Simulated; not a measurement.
# Neighbours in Si, shell by shell

Si (space group P6/mmm, No. 191); a = 2.627 Å and c = 2.440 Å. The picture shows the structure after relaxing cell and atoms with LDA.

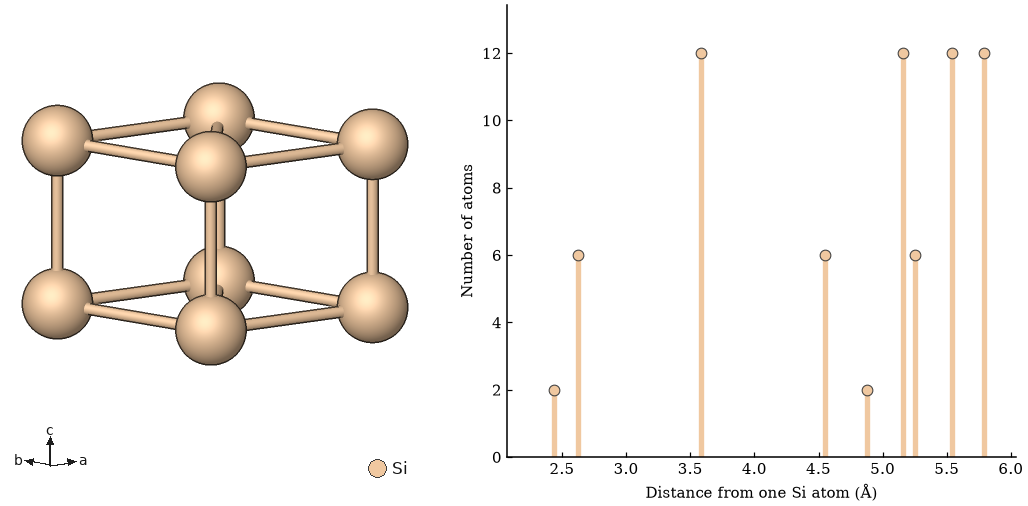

Counting outward from one Si, the atoms come in shells: 2 Si at 2.44 Å, 6 Si at 2.63 Å, 12 Si at 3.58 Å and 6 Si at 4.55 Å. These are the distances at which a pair distribution function of the crystal peaks.

| distance (Å) | element | atoms |
| --- | --- | --- |
| 2.440 | Si | 2 |
| 2.627 | Si | 6 |
| 3.585 | Si | 12 |
| 4.549 | Si | 6 |
| 4.880 | Si | 2 |
| 5.162 | Si | 12 |
| 5.253 | Si | 6 |
| 5.542 | Si | 12 |
| 5.792 | Si | 12 |

Si normally takes another structure (Fd3̄m).

The underlying crystal structure is not the ambient form of Si, or its cell was measured under non-ambient conditions.

The run (cell relaxation, LDA, Si, 1 atom, k-mesh 21×21×18, cutoff 420 eV) took 4.7 s on 4 threads of Arm Neoverse V2, shared host.
